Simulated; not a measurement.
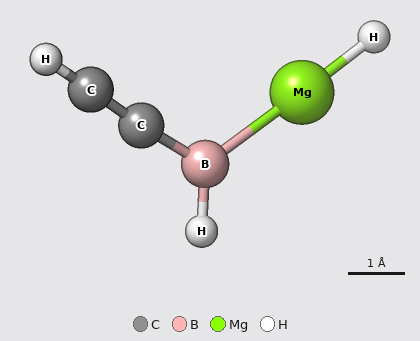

**Figure 1.** The structure as given in the input (ball-and-stick view, seen at a tilt). Sticks mark near contacts. Bond lengths as drawn: B–C 1.50 Å, B–H 1.22 Å, B–Mg 2.29 Å, C–C 1.24 Å, C–H 1.08 Å and H–Mg 1.72 Å.

**Geometry relaxation, with input and output: C2H3BMg**

C2H3BMg, computed with RKS PBE0-D4/def2-TZVP.

### Log
```
Functional definition: PBE0
  name "PBE0"
  cite "Adamo & Barone, J. Chem. Phys. 110, 6158 (1999) doi:10.1063/1.478522"
  cite "Perdew, Burke & Ernzerhof, Phys. Rev. Lett. 77, 3865 (1996) doi:10.1103/PhysRevLett.77.3865"
  parent pbe
  parameter a = 0.25
  parameter kappa = 0.804
  parameter beta = 0.06672455060314922
  exchange = (1 - a)*pbe_x(kappa = kappa, mu = beta*pi^2/3) + a*exact_x
  correlation = pbe_c(beta = beta)
949 factors; their error is unknown
mean field evaluation 1: about -8228.5951 eV, gradient 4.5e1 eV
mean field evaluation 2: about -8224.8757 eV, gradient 5.6e1 eV
mean field evaluation 4: about -8234.3942 eV, gradient 2.6e0 eV
mean field evaluation 8: about -8234.4394 eV, gradient 1.1e-1 eV
mean field evaluation 16: about -8234.4394 eV, gradient 3.0e-5 eV
mean field -8234.43938711 eV, -302.6100659729 hartree, gradient 3.0e-5 eV, S^2 0.000000; 0 other end points of the search recorded, 0 dependent functions left out
the calculation of the forces begins
reference -8234.43942690 eV, -302.6100674349 hartree; 16, 16 occupied and 127, 127 virtual orbitals, 949 factors
relax step   1: F+E_penalty+E_count = -8234.53424243 eV  Δ(F+E_penalty+E_count) = +0.000e0 eV  max|allowed force component| = 1.920e0 eV/Å  Δτ_max = 0.0000 Å  (28 SCF iters, accepted)
these checks for a lower state are left out or cut short: starts, cluster_reference, orbital_swaps, neighbouring_geometries, increment
949 factors; their error is unknown
mean field -8234.48090211 eV, -302.6115916208 hartree, gradient 1.0e-5 eV, S^2 0.000000; 0 other end points of the search recorded, 0 dependent functions left out
the calculation of the forces begins
reference -8234.48094183 eV, -302.6115930808 hartree; 16, 16 occupied and 127, 127 virtual orbitals, 949 factors
relax step   2: F+E_penalty+E_count = -8234.57630858 eV  Δ(F+E_penalty+E_count) = -4.207e-2 eV  max|allowed force component| = 1.485e-1 eV/Å  Δτ_max = 0.0358 Å  (33 SCF iters, accepted)
these checks for a lower state are left out or cut short: starts, cluster_reference, orbital_swaps, neighbouring_geometries, increment
949 factors; their error is unknown
mean field -8234.48178177 eV, -302.6116239480 hartree, gradient 1.1e-5 eV, S^2 0.000000; 0 other end points of the search recorded, 0 dependent functions left out
the calculation of the forces begins
reference -8234.48182150 eV, -302.6116254080 hartree; 16, 16 occupied and 127, 127 virtual orbitals, 949 factors
relax step   3: F+E_penalty+E_count = -8234.57714235 eV  Δ(F+E_penalty+E_count) = -8.338e-4 eV  max|allowed force component| = 1.931e-2 eV/Å  Δτ_max = 0.0087 Å  (34 SCF iters, accepted)
these checks for a lower state are left out or cut short: starts, cluster_reference, orbital_swaps, neighbouring_geometries, increment
949 factors; their error is unknown
mean field evaluation 32: about -8234.4577 eV, gradient 1.9e-4 eV
mean field -8234.48181069 eV, -302.6116250107 hartree, gradient 1.1e-5 eV, S^2 0.000000; 0 other end points of the search recorded, 0 dependent functions left out
the calculation of the forces begins
reference -8234.48185042 eV, -302.6116264707 hartree; 16, 16 occupied and 127, 127 virtual orbitals, 949 factors
relax step   4: F+E_penalty+E_count = -8234.57716806 eV  Δ(F+E_penalty+E_count) = -2.571e-5 eV  max|allowed force component| = 9.570e-3 eV/Å  Δτ_max = 0.0022 Å  (33 SCF iters, accepted)
these checks for a lower state are left out or cut short: starts, cluster_reference, orbital_swaps, neighbouring_geometries, increment
949 factors; their error is unknown
mean field -8234.48186412 eV, -302.6116269743 hartree, gradient 1.1e-5 eV, S^2 0.000000; 0 other end points of the search recorded, 0 dependent functions left out
the calculation of the forces begins
reference -8234.48190386 eV, -302.6116284345 hartree; 16, 16 occupied and 127, 127 virtual orbitals, 949 factors
relax step   5: F+E_penalty+E_count = -8234.57719723 eV  Δ(F+E_penalty+E_count) = -2.917e-5 eV  max|allowed force component| = 5.289e-3 eV/Å  Δτ_max = 0.0056 Å  (32 SCF iters, accepted)
these checks for a lower state are left out or cut short: starts, cluster_reference, orbital_swaps, neighbouring_geometries, increment
949 factors; their error is unknown
mean field -8234.48189666 eV, -302.6116281699 hartree, gradient 1.1e-5 eV, S^2 0.000000; 0 other end points of the search recorded, 0 dependent functions left out
the calculation of the forces begins
reference -8234.48193640 eV, -302.6116296303 hartree; 16, 16 occupied and 127, 127 virtual orbitals, 949 factors
relax step   6: F+E_penalty+E_count = -8234.57720728 eV  Δ(F+E_penalty+E_count) = -1.005e-5 eV  max|allowed force component| = 3.654e-3 eV/Å  Δτ_max = 0.0048 Å  (32 SCF iters, accepted)
949 factors; their error is unknown
mean field evaluation 64: about -8234.4573 eV, gradient 3.3e-1 eV
```

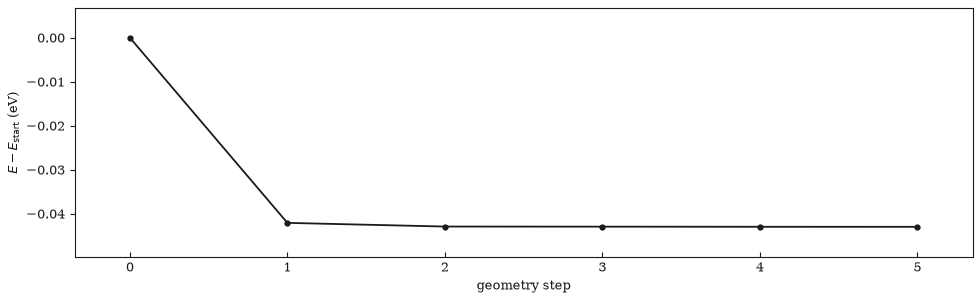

**Figure 2.** Progress of the relaxation, step by step (the first geometry is step 0 here and step 1 in the log).

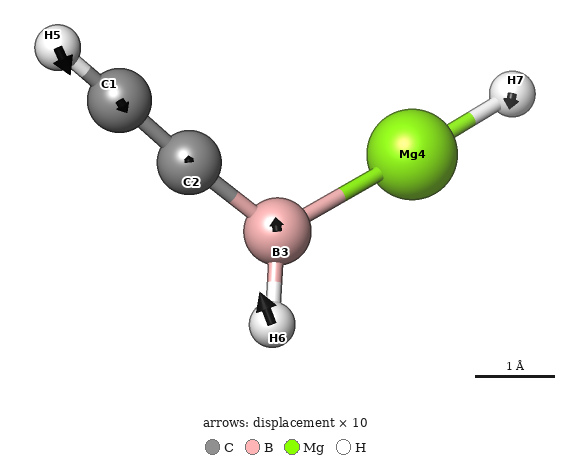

**Figure 3.** The starting structure with the displacements as black arrows, magnified 10 times (ball-and-stick view, seen at a tilt). The two geometries are laid on each other by the best rigid fit. After 5 geometry steps the energy has fallen by 0.043 eV. Largest force component: 1.9 eV/Å at the start, 0.0037 eV/Å at the end. H6 moves most after the best rigid fit: 0.045 Å. Largest moves by element: H 0.045 Å, C 0.019 Å, B 0.019 Å, Mg 0.005 Å. Among the contacts that change: C1–C2 1.241 → 1.216 Å, B3–H6 1.222 → 1.200 Å, C1–H5 1.083 → 1.066 Å, Mg4–H7 1.724 → 1.712 Å. (Atoms are counted from 1 in the order of the input.)

```
mean field -8234.48189666 eV, -302.6116281699 hartree, gradient 1.1e-5 eV, S^2 0.000000; 1 other end points of the search recorded, 0 dependent functions left out
the calculation of the forces begins
reference -8234.48193640 eV, -302.6116296303 hartree; 16, 16 occupied and 127, 127 virtual orbitals, 949 factors
Total energy: -8234.57724702 eV, -302.6151322310 hartree
Atom 0 at    -2.108601    -0.408612     0.042894 Å, force     0.000959     0.000021     0.000626 eV/Å
Atom 1 at    -0.946475    -0.343359     0.394313 Å, force    -0.003013    -0.001226     0.000680 eV/Å
Atom 2 at     0.501130    -0.225281     0.745123 Å, force     0.001398     0.002097    -0.003654 eV/Å
Atom 3 at     1.911989     0.693620    -0.795893 Å, force    -0.000790    -0.000649     0.001146 eV/Å
Atom 4 at    -3.132073    -0.474842    -0.246078 Å, force     0.000994     0.000236     0.000009 eV/Å
Atom 5 at     0.824644    -0.627809     1.828347 Å, force    -0.000225    -0.000757     0.001575 eV/Å
Atom 6 at     2.949388     1.386283    -1.968704 Å, force     0.000675     0.000279    -0.000383 eV/Å
Dipole moment:    -0.169443    -0.043397     0.028059 e Å
```

### Trajectory as extended XYZ (Å, eV, eV/Å), 6 frames, from step=1 to step=6
```
7
Properties=species:S:1:pos:R:3:forces:R:3 step=1 energy=-8234.53424
C    -2.1247   -0.4069    0.0320    1.5838   0.0808   0.4921
C    -0.9416   -0.3467    0.4015   -1.9200  -0.1156  -0.5583
B     0.5107   -0.2312    0.7602   -0.0274  -0.1187   0.2774
Mg    1.9166    0.6932   -0.7958    0.0143   0.0165  -0.0326
H    -3.1619   -0.4685   -0.2718    0.6052   0.0350   0.1800
H     0.8550   -0.6347    1.8613   -0.1949   0.1461  -0.4340
H     2.9458    1.3948   -1.9875   -0.0610  -0.0441   0.0755
7
Properties=species:S:1:pos:R:3:forces:R:3 step=2 energy=-8234.57631
C    -2.1027   -0.4054    0.0379   -0.0716  -0.0071  -0.0156
C    -0.9424   -0.3452    0.3991   -0.0675   0.0019  -0.0285
B     0.5050   -0.2275    0.7525    0.0194  -0.0543   0.1266
Mg    1.9045    0.6911   -0.7958    0.0064   0.0021   0.0031
H    -3.1276   -0.4672   -0.2613    0.1485   0.0073   0.0470
H     0.8304   -0.6319    1.8413   -0.0404   0.0468  -0.1247
H     2.9327    1.3861   -1.9738    0.0052   0.0033  -0.0077
7
Properties=species:S:1:pos:R:3:forces:R:3 step=3 energy=-8234.57714
C    -2.1048   -0.4067    0.0400   -0.0086  -0.0034   0.0028
C    -0.9447   -0.3457    0.3985    0.0138   0.0079  -0.0141
B     0.5029   -0.2280    0.7500    0.0002  -0.0036   0.0193
Mg    1.9093    0.6922   -0.7939   -0.0023  -0.0013  -0.0017
H    -3.1266   -0.4691   -0.2555   -0.0040  -0.0015   0.0021
H     0.8261   -0.6291    1.8344   -0.0009   0.0018  -0.0094
H     2.9378    1.3865   -1.9735    0.0018   0.0002   0.0011
7
Properties=species:S:1:pos:R:3:forces:R:3 step=4 energy=-8234.57717
C    -2.1053   -0.4070    0.0403    0.0010  -0.0021   0.0046
C    -0.9449   -0.3448    0.3978    0.0042   0.0075  -0.0096
B     0.5025   -0.2265    0.7501   -0.0021  -0.0064   0.0010
Mg    1.9092    0.6920   -0.7946   -0.0005   0.0022   0.0002
H    -3.1273   -0.4705   -0.2540   -0.0040  -0.0013   0.0009
H     0.8261   -0.6296    1.8329    0.0005   0.0010   0.0024
H     2.9398    1.3864   -1.9725    0.0009  -0.0007   0.0004
7
Properties=species:S:1:pos:R:3:forces:R:3 step=5 energy=-8234.57720
C    -2.1070   -0.4078    0.0416   -0.0018  -0.0008   0.0009
C    -0.9456   -0.3439    0.3956    0.0020   0.0003   0.0003
B     0.5017   -0.2262    0.7476    0.0028   0.0027  -0.0053
Mg    1.9104    0.6932   -0.7956   -0.0028  -0.0024   0.0046
H    -3.1299   -0.4728   -0.2497   -0.0005  -0.0001   0.0002
H     0.8254   -0.6287    1.8308   -0.0015  -0.0006   0.0009
H     2.9449    1.3862   -1.9704    0.0018   0.0010  -0.0017
7
Properties=species:S:1:pos:R:3:forces:R:3 step=6 energy=-8234.57721
C    -2.1086   -0.4086    0.0429    0.0010   0.0000   0.0006
C    -0.9465   -0.3434    0.3943   -0.0030  -0.0012   0.0007
B     0.5011   -0.2253    0.7451    0.0014   0.0021  -0.0037
Mg    1.9120    0.6936   -0.7959   -0.0008  -0.0006   0.0011
H    -3.1321   -0.4748   -0.2461    0.0010   0.0002   0.0000
H     0.8246   -0.6278    1.8283   -0.0002  -0.0008   0.0016
H     2.9494    1.3863   -1.9687    0.0007   0.0003  -0.0004
```

The run was set up as follows.

### Input file
```yaml
crystal:
  periodic: [false, false, false]
  atoms:
    - {symbol: C, position_ang: [-2.124661, -0.406949, 0.032040]}
    - {symbol: C, position_ang: [-0.941552, -0.346660, 0.401536]}
    - {symbol: B, position_ang: [0.510740, -0.231162, 0.760217]}
    - {symbol: Mg, position_ang: [1.916600, 0.693243, -0.795846]}
    - {symbol: H, position_ang: [-3.161866, -0.468511, -0.271774]}
    - {symbol: H, position_ang: [0.854951, -0.634736, 1.861333]}
    - {symbol: H, position_ang: [2.945790, 1.394775, -1.987506]}
basis:
  gaussian: {orbitals: def2-TZVP}
hamiltonian: {xc: pbe0, dispersion: d4}
relax: {f_tol: 0.005, max_steps: 200}
```

Command:
```bash
dft run in.yaml --threads 2 --pin off --events-out ev --progress --plain --max-ram 4352MiB
```

### Summary

```csv
quantity,value
outcome,converged
total energy,−8234.5772 eV
mean-field energy,−8234.4819 eV
dispersion energy,−0.0953 eV
SCF solution under orbital rotations,stable
largest force (length of the vector) at the end,0.004 eV/Å
dipole moment,0.85 D
hardware,"2 threads of AMD EPYC, 23 GiB of memory available, shared host"
wall time,13 s (CPU time 24 s)
peak memory,0.29 GiB
```
